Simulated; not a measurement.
# Which axis? Three views of ZnCl₂

ZnCl₂ (space group I4̄2d, No. 122); a = 5.600 Å and c = 9.924 Å. The picture shows the structure after relaxing cell and atoms with PBEsol.

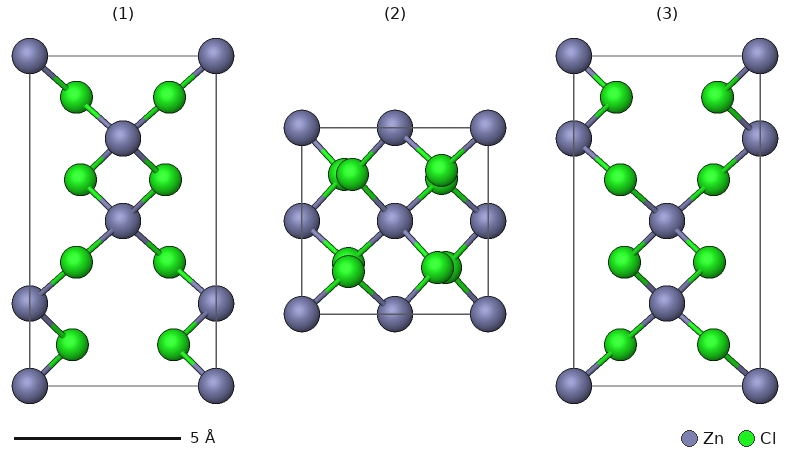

## Questions

1. Which panel looks down c?

## Answers

1. Panel (2). Down c the outline of a tetragonal cell is a square, 5.60 Å on a side. The other two show rectangles of 5.60 by 9.92 Å.

The run says nothing on whether this crystal structure is the stable one.

Cost of the run (cell relaxation, PBEsol, ZnCl2, 6 atoms, k-mesh 7×7×7, cutoff 420 eV): 15 s of wall time on 4 threads of Arm Neoverse V2, shared host.
